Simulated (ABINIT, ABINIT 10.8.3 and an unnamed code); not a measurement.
**Excitons of AgBr (Fm-3m) on ever denser meshes**

How far does the k mesh set the exciton binding of AgBr (Fm-3m)?

Calculated with ABINIT 10.8.3 and the unnamed code; PBE and many-body steps on it, plane waves.

The database entry behind the starting cell differs from later determinations by our own check (about 0.6 % short of the room-temperature cell), so it need not match the best structure at ambient conditions.

## (1) Starting point

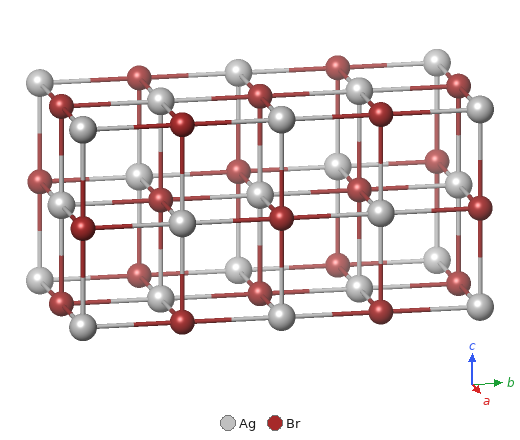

The starting structure, seen slightly off an axis (silver light grey, bromine red). 1×2×1 cells are drawn. This picture shows the conventional cell, with its axes. Some periodic images of atoms are drawn too.

Structure file:

```cif
data_structure
_symmetry_space_group_name_H-M 'P 1'
_symmetry_Int_Tables_number 1
_cell_length_a 4.0590
_cell_length_b 4.0590
_cell_length_c 4.0590
_cell_angle_alpha 60.000
_cell_angle_beta 60.000
_cell_angle_gamma 60.000
_cell_volume 47.29
loop_
_atom_site_label
_atom_site_type_symbol
_atom_site_fract_x
_atom_site_fract_y
_atom_site_fract_z
_atom_site_occupancy
Ag1 Ag 0.00000 0.00000 0.00000 1
Br2 Br 0.50000 0.50000 0.50000 1
```

The cell and positions come from the Crystallography Open Database and are kept as given unless a step says otherwise.

## (2) Empty states on the mesh, 4×4×4 mesh, 112 bands

This step: ABINIT 10.8.3; DFT, PBE, plane waves, norm-conserving pseudopotentials.

The sums over transitions need many empty states on a uniform mesh; this step solves for them.

run.abi reads:

```
acell 3*1.0 Angstrom
rprim 
  -0.000000000000 2.870150000000 2.870150000000
  2.870150000000 0.000000000000 2.870150000000
  2.870150000000 2.870150000000 0.000000000000
ntypat 2
znucl 47 35
natom 2
typat 1 2
xred 
  0.000000000000 0.000000000000 0.000000000000
  0.500000000000 0.500000000000 0.500000000000
pp_dirpath "pseudos"
pseudos "Ag.upf, Br.upf"
ecut 37
ngkpt 4 4 4
nshiftk 1
shiftk 0 0 0
kptopt 1
chksymbreak 0
irdden 1
istwfk *1
nband 112
prtvol 0
optdriver 6
gwr_task "HDIAGO"
paral_kgb 0
occopt 1
indata_prefix "in"
outdata_prefix "out"
tmpdata_prefix "tmp"
```

Command:

```
> OMP_NUM_THREADS=1 mpirun -n 8 abinit run.abi > log
```

What it wrote:

```text
.Version 10.8.3 of ABINIT. v10.8.2 released Aug 2026.

 Symmetries : space group Fm -3 m (#225); Bravais cF (face-center cubic)
[... echo of the input left out ...]
== DATASET  1 ==================================================================
-   mpi_nproc: 8, omp_nthreads: 1 (-1 if OMP is not activated)

--- !DatasetInfo
iteration_state: {dtset: 1, }
dimensions: {natom: 2, nkpt: 8, mband: 112, nsppol: 1, nspinor: 1, nspden: 1, mpw: 3479, }
cutoff_energies: {ecut:  37.0, pawecutdg:  -1.0, }
[...]
Indirect band gap semiconductor
 Fundamental gap:     0.672 (eV)
   VBM:     4.902 (eV) at k: [ 5.0000E-01,  0.0000E+00,  0.0000E+00]
   CBM:     5.574 (eV) at k: [ 0.0000E+00,  0.0000E+00,  0.0000E+00]
 Direct gap:         2.604 (eV) at k: [ 0.0000E+00,  0.0000E+00,  0.0000E+00]

== END DATASET(S) ==============================================================
================================================================================

 -outvars: echo values of variables after computation  --------
           etotal      0.0000000000E+00
            nband         112
             nkpt           8
          spgroup         225
 [... the other variables as echoed above ...]

 Calculation completed.
```

The job ended after 27 s (8 MPI ranks of AMD EPYC 7R43, shared host; peak memory 5.6 GiB).

This step gave:

```
gap                                                           : 0.6721 eV
k of the valence top                                          : 0.5, 0, 0
k of the conduction bottom                                    : 0, 0, 0
least direct gap                                              : 2.604 eV
k points computed                                             : 8
lowest point of the top converged band, above the valence top : 80.7831 eV
```

On this mesh the gap is 0.672 eV.

The density comes from a self-consistent run that is not shown.

## (3) Screening, 4×4×4 mesh, 104 bands, screening to 149.7 eV

The RPA dielectric matrix is built and inverted for each q.

This step: RPA screening on PBE, plane waves, norm-conserving pseudopotentials.

run.abi: that of step 2 with these lines changed.

```diff
@@ -20,10 +20,11 @@
 chksymbreak 0
-irdden 1
 istwfk *1
-nband 112
-prtvol 0
-optdriver 6
-gwr_task "HDIAGO"
-paral_kgb 0
 occopt 1
+irdwfk 1
+optdriver 3
+nband 104
+ecuteps 5.5
+inclvkb 2
+awtr 1
+symchi 1
 indata_prefix "in"
```

What it wrote:

```text
.Version 10.8.3 of ABINIT. v10.8.2 released Aug 2026.

 Symmetries : space group Fm -3 m (#225); Bravais cF (face-center cubic)
[... echo of the input left out ...]
== DATASET  1 ==================================================================
-   mpi_nproc: 8, omp_nthreads: 1 (-1 if OMP is not activated)

--- !DatasetInfo
iteration_state: {dtset: 1, }
dimensions: {natom: 2, nkpt: 8, mband: 104, nsppol: 1, nspinor: 1, nspden: 1, mpw: 3479, }
cutoff_energies: {ecut:  37.0, pawecutdg:  -1.0, }
[...]
--------------------------------------------------------------------------------
[... chi0 elements left out ...]
 For q-point:  0.000010 0.000020 0.000030
  dielectric constant =   6.8241
  dielectric constant without local fields =   7.3662

  Average fulfillment of the sum rule on Im[epsilon] for q-point    1 :     67.31  [%]
[... wings left out ...]
  q-point number  2        q = ( 0.250000, 0.000000, 0.000000) [r.l.u.]
--------------------------------------------------------------------------------
[... chi0 elements left out ...]
  Average fulfillment of the sum rule on Im[epsilon] for q-point    2 :     80.36  [%]

 [... 6 further q-points ...]
```

It took 15 s on 8 MPI ranks; peak memory 1.5 GiB.

This step gave:

| Quantity | Value |
| --- | --- |
| ε∞ with local fields, on this mesh, along the program's q direction | 6.824 |
| the same without local fields | 7.366 |
| plasma frequency | 27.53 eV |
| plane waves in the screening matrix | 181 |

Local fields lower ε∞ by 7 %. On a Γ-centred mesh this coarse the value itself is usually too large, while a short band sum pulls it down.

## (4) Self-energy, 4×4×4 mesh, 104 bands, screening to 149.7 eV

The self-energy is evaluated for the states that the input lists, and the levels follow from it, in one-shot runs by the linearised quasiparticle equation.

This step: G0W0 on PBE, plane waves, norm-conserving pseudopotentials.

run.abi: that of step 3 with these lines changed.

```diff
@@ -23,8 +23,17 @@
 irdwfk 1
-optdriver 3
+optdriver 4
 nband 104
+gwcalctyp 0
+ecutsigx 37
+symsigma 1
+nkptgw 2
+kptgw 
+  0.5000000000 0.0000000000 0.0000000000
+  0.0000000000 0.0000000000 0.0000000000
+bdgw 
+  12 15
+  11 17
 ecuteps 5.5
-inclvkb 2
-awtr 1
-symchi 1
+irdscr 1
+ppmodel 1
 indata_prefix "in"
```

What it wrote:

```text
.Version 10.8.3 of ABINIT. v10.8.2 released Aug 2026.

 Symmetries : space group Fm -3 m (#225); Bravais cF (face-center cubic)
[... echo of the input left out ...]
== DATASET  1 ==================================================================
-   mpi_nproc: 8, omp_nthreads: 1 (-1 if OMP is not activated)

--- !DatasetInfo
iteration_state: {dtset: 1, }
dimensions: {natom: 2, nkpt: 8, mband: 104, nsppol: 1, nspinor: 1, nspden: 1, mpw: 3479, }
cutoff_energies: {ecut:  37.0, pawecutdg:  -1.0, }
[...]
Band     E0 <VxcDFT>   SigX SigC(E0)      Z dSigC/dE  Sig(E)    E-E0       E
[...]
16  14.829 -11.431  -6.553  -4.292   0.820  -0.219 -10.950   0.480  15.309
       17  14.829 -11.431  -6.553  -4.292   0.820  -0.219 -10.950   0.480  15.309

== END DATASET(S) ==============================================================
================================================================================

 -outvars: echo values of variables after computation  --------
           etotal      0.0000000000E+00
            nband         104
             nkpt           8
          spgroup         225
 [... the other variables as echoed above ...]

 Calculation completed.
```

The job ended after 7.1 s (8 MPI ranks; peak memory 1.4 GiB).

Numbers from this step:

* G0W0 gap on the points computed: 1.589 eV
* starting gap on the mesh: 0.6721 eV
* k of the valence top: 0.5, 0, 0
* k of the conduction bottom: 0, 0, 0
* least direct G0W0 gap on the computed points: 3.720 eV

The gap on the mesh goes from 0.67 eV to 1.59 eV, a correction of +0.92 eV.

The gap opens by 0.917 eV; the next steps shift the empty bands rigidly by 0.917 eV. The least direct G0W0 gap is 3.720 eV, so this shift leaves the direct transitions −0.20 eV off.

## (5) Excitons

Light makes an electron and a hole together. The Bethe-Salpeter equation adds their screened attraction and their exchange, in a window of bands around the gap.

This step: Bethe-Salpeter equation on PBE with a scissors shift, plane waves, norm-conserving pseudopotentials.

run.abi: that of step 4 with these lines changed.

```diff
@@ -23,17 +23,17 @@
 irdwfk 1
-optdriver 4
-nband 104
-gwcalctyp 0
-ecutsigx 37
-symsigma 1
-nkptgw 2
-kptgw 
-  0.5000000000 0.0000000000 0.0000000000
-  0.0000000000 0.0000000000 0.0000000000
-bdgw 
-  12 15
-  11 17
-ecuteps 5.5
+optdriver 99
+bs_calctype 1
+mbpt_sciss 0.917 eV
+bs_loband 6
+nband 15
+bs_exchange_term 1
+bs_coulomb_term 11
+bs_coupling 0
+bs_algorithm 1
+bs_freq_mesh 0 10 0.1 eV
+zcut 0.15 eV
+ecuteps 4
+ecutwfn 18.5
+inclvkb 2
 irdscr 1
-ppmodel 1
 indata_prefix "in"
```

What it wrote:

```text
.Version 10.8.3 of ABINIT. v10.8.2 released Aug 2026.

 Symmetries : space group Fm -3 m (#225); Bravais cF (face-center cubic)
[... echo of the input left out ...]
== DATASET  1 ==================================================================
-   mpi_nproc: 8, omp_nthreads: 1 (-1 if OMP is not activated)

--- !DatasetInfo
iteration_state: {dtset: 1, }
dimensions: {natom: 2, nkpt: 8, mband: 15, nsppol: 1, nspinor: 1, nspden: 1, mpw: 1243, }
cutoff_energies: {ecut:  18.5, pawecutdg:  -1.0, }
electrons: {nelect:   2.60000000E+01, charge:   0.00000000E+00, occopt:   1.00000000E+00, tsmear:   1.00000000E-02, }

 Exciton: Calculation of dielectric properties by solving the Bethe-Salpeter equation
 in frequency domain and reciprocal space on a transitions basis set.
 Based on a program developed by L. Reining, V. Olevano, F. Sottile,
 S. Albrecht, and G. Onida. Incorporated in ABINIT by M. Giantomassi.

.Using double precision arithmetic ; gwpc =  8

[... cell and pseudopotentials left out ...]
--------------------------------------------------------------------------------

 ==== K-mesh for the wavefunctions ====
 Number of points in the irreducible wedge :     8
[... list of points left out ...]
 Together with 48 symmetry operations and time-reversal symmetry
 yields    64 points in the full Brillouin Zone.

 ==== Q-mesh for the screening function ====
 Number of points in the irreducible wedge :     8
[... list of points left out ...]
 Together with 48 symmetry operations and time-reversal symmetry
 yields    64 points in the full Brillouin Zone.

 vcoul_init : cutoff-mode = AUXILIARY_FUNCTION
 q-points for optical limit:   1
     1)      0.000010    0.000020    0.000030
 setmesh: FFT mesh size selected  =    24x   24x   24
          total number of points  =        13824

 ==== Fundamental parameters for the solution of the Bethe-Salpeter equation: ====
 Algorithm: Direct diagonalization.
 Dimension of the v, W matrices,  npweps  = 113
 Cutoff for the wavefunctions,    npwwfn  = 1243
 Number of k-points in the IBZ,   nkibz   = 8
 Highest empty band included,     nband   = 15
 === Spin UP ===
 Number of resonant transitions          1024
 Lowest occupied state                   6
 Highest occupied state                  13
 Lowest unoccupied state                 14
 Highest unoccupied state                15
 Minimum frequency [eV]           Emin    =   0.00
 Maximum frequency [eV]           Emax    =  10.00
 Frequency step [eV]              dE      =   0.10
 Lorentzian broadening [eV]       eta     =   0.15
 RPA L0 with KS energies and KS wavefunctions
 Scissors operator energy [eV] =          0.92
 Local fields effects (v term) included
 Excitonic effects (W term) included
 Full W_GG' included
 W is read from an external SCR file
 Resonant-only calculation (Hermitian case)

 Calculating epsilon_Macro(q-->0,w), along the following directions:
 q = (  0.996765  0.000000  0.000000) [r.l.u.]
 q = (  0.000000  0.996765  0.000000) [r.l.u.]
 q = (  0.000000  0.000000  0.996765) [r.l.u.]
 q = (  0.000000  0.863224  0.863224) [r.l.u.]
 q = (  0.863224  0.000000  0.863224) [r.l.u.]
 q = (  0.863224  0.863224  0.000000) [r.l.u.]
 Number of electrons calculated from density =   25.9700; Expected =   26.0000
 average of density, n =  0.081382
 r_s =    1.4315
 omega_plasma =   27.5183 [eV]

. Writing resonant excitonic Hamiltonian on file out_BSR; file size=   0.01 [Gb].
 Direct diagonalization of the resonant excitonic Hamiltonian, Matrix size= 1024
. Using LAPACK sequential version.
 Excitonic eigenvalues in eV up to n=   32
   3.11553   3.11578   3.11585   3.90063   3.90429   3.96179   3.96396   3.96407
   4.06272   4.07327   4.07470   4.13061   4.13244   4.15096   4.16057   4.16062
   4.16517   4.16562   4.16591   4.19685   4.19691   4.19877   4.19897   4.19905
   4.25487   4.25524   4.27010   4.27266   4.27273   4.27542   4.28247   4.28251

 First excitonic eigenvalue=    3.12 [eV]
 Last  excitonic eigenvalue=   13.29 [eV]

 GW  direct gap       3.52  0.00 [eV]
 EXC direct gap       3.12  0.00 [eV]
 EXC binding energy   0.41  0.00 [eV]

 Excitonic eigenvalues up to the GW energy gap [eV]
  1 (  3.12  0.00)
  2 (  3.12  0.00)
  3 (  3.12  0.00)

 Macroscopic dielectric function:
 omega [eV] <KS_RPA_nlf>  <GW_RPA_nlf>  <BSE>
   0.0000   5.8389   0.0000   4.9871   0.0000   5.5619   0.0000
   0.1000   5.8419   0.0090   4.9886   0.0046   5.5643   0.0072
   0.2000   5.8509   0.0182   4.9932   0.0092   5.5715   0.0145
   0.3000   5.8660   0.0275   5.0009   0.0139   5.5835   0.0219
   0.4000   5.8873   0.0371   5.0117   0.0187   5.6005   0.0294
   0.5000   5.9151   0.0471   5.0257   0.0235   5.6226   0.0372
   0.6000   5.9497   0.0576   5.0430   0.0285   5.6499   0.0454
   0.7000   5.9914   0.0689   5.0636   0.0337   5.6828   0.0539
   0.8000   6.0408   0.0810   5.0878   0.0391   5.7214   0.0629
   0.9000   6.0985   0.0941   5.1156   0.0448   5.7662   0.0726

 Writing KS-RPA macroscopic dielectric function without local fields to file: out_RPA_NLF_MDF
 Writing GW-RPA macroscopic dielectric function without local fields to file: out_GW_NLF_MDF
 Writing EXC Macroscopic dielectric function to file: out_EXC_MDF

== END DATASET(S) ==============================================================
================================================================================

 -outvars: echo values of variables after computation  --------
           etotal      0.0000000000E+00
            nband          15
             nkpt           8
          spgroup         225
 [... the other variables as echoed above ...]

 Calculation completed.
```

The job ended after 20 s (8 MPI ranks; peak memory 0.76 GiB).

Numbers from this step:

* direct gap of the transition levels: 3.521 eV
* transitions in the window: 1024
* first strong exciton (over a fiftieth of the strongest listed): 3.116 eV
* lowest state: 3.116 eV
* binding of the lowest state below the direct gap: 0.4053 eV
* Coulomb term of one mesh cell: 0.4143 eV

The binding is 0.98 times the screened Coulomb term of one mesh cell (0.41 eV), so it is not shown settled.

The lowest state lies at 3.116 eV, 0.405 eV under the direct gap.

Lines within 3 meV are set at the lowest of them, and the highest group, which the list may cut short, is left out; lines within 3 meV are set at the lowest of them, and the highest group, which the list may cut short, is left out. Lines of the exciton spectrum (strongest = 100):

| position (eV) | lines merged | oscillator strength, relative |
| --- | --- | --- |
| 3.115 | 3 | 73 |
| 3.901 | 1 | 0.0 |
| 3.904 | 1 | 0.0 |
| 3.962 | 3 | 0.0 |
| 4.063 | 1 | 54 |
| 4.073 | 2 | 100 |
| 4.131 | 2 | 0.1 |

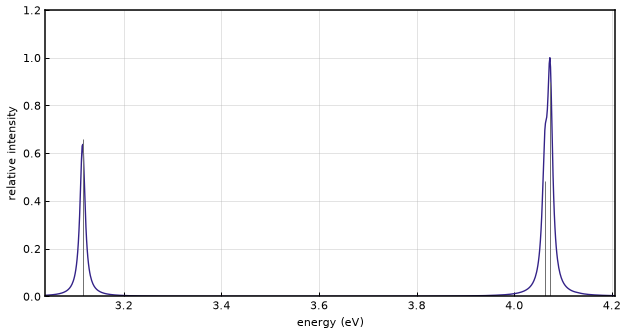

The exciton spectrum, broadened with Lorentzians of width 0.013 eV; bars mark the lines.

The ε₂ has structure finer than the step of the table below, so its rows give means over 0.5 eV, whole bins alone (the curve runs from 0 to 10 eV). Peaks (eV: height): BSE 3.10: 8.97, 4.10: 18.6, 5.00: 17.2; no electron-hole interaction 3.50: 6.10, 4.60: 15.8, 5.40: 18.6, 6.20: 9.24; Kohn-Sham, no shift 2.60: 6.21, 3.70: 15.4, 4.50: 18.8, 5.30: 9.04.

Mean over the three Cartesian directions of q; broadening 0.15 eV; transition window only. Limits: finite bands, cutoff and mesh; d shell near the gap, gap tends to lie low; no spin-orbit coupling; coarse k mesh; exciton not shown settled in the k mesh. Table of ε₂ by photon energy; means over each step:

| photon energy (eV) | BSE | no electron-hole interaction | Kohn-Sham, no shift |
| --- | --- | --- | --- |
| 0.5 | 0.0377 | 0.0237 | 0.0478 |
| 1.0 | 0.0841 | 0.0512 | 0.111 |
| 1.5 | 0.155 | 0.0884 | 0.226 |
| 2.0 | 0.301 | 0.149 | 0.617 |
| 2.5 | 0.827 | 0.277 | 3.67 |
| 3.0 | 5.23 | 0.818 | 2.23 |
| 3.5 | 3.41 | 3.95 | 8.60 |
| 4.0 | 11.8 | 2.21 | 6.81 |
| 4.5 | 5.85 | 9.97 | 13.5 |
| 5.0 | 12.7 | 6.40 | 7.88 |
| 5.5 | 6.36 | 13.6 | 4.98 |
| 6.0 | 3.77 | 7.78 | 2.47 |
| 6.5 | 2.25 | 4.02 | 1.74 |
| 7.0 | 1.53 | 2.37 | 2.26 |
| 7.5 | 1.81 | 1.65 | 3.01 |
| 8.0 | 2.69 | 2.56 | 2.34 |
| 8.5 | 2.35 | 2.92 | 2.37 |
| 9.0 | 1.93 | 2.22 | 1.61 |
| 9.5 | 1.44 | 2.39 | 1.32 |

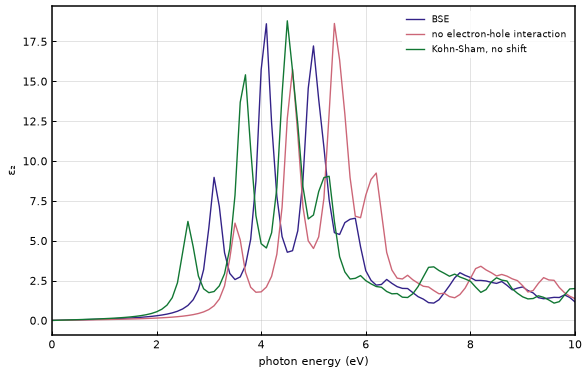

ε₂ against photon energy.

(Continued in part 2 of 3.)

[Paths, hosts, dates, memory and timing lines, banners, echoed tables and standing remarks are left out of the program output.]

[Logs are printed without paths, hosts, clocks, repeated set-up lines and the standing remarks that a program may print on its own settings, such as how far it seeks lower states.]

[Runs of the session that timed out or met a known fault of the program may be left out.]

[Hosts, paths, dates, database ids (printed as entryN), source tags and the programs' standing remarks are cut or masked in the printed files.]

[G0W0 gaps are taken among the corrected bands and points alone; a level outside them can change the order at an edge.]

[Where the unnamed code stands beside ABINIT at settings called matched, ABINIT's density can come from a denser mesh and the files from another edition; pairs whose starting gaps differed by over 0.03 eV were left out, so agreement reads better than it is.]
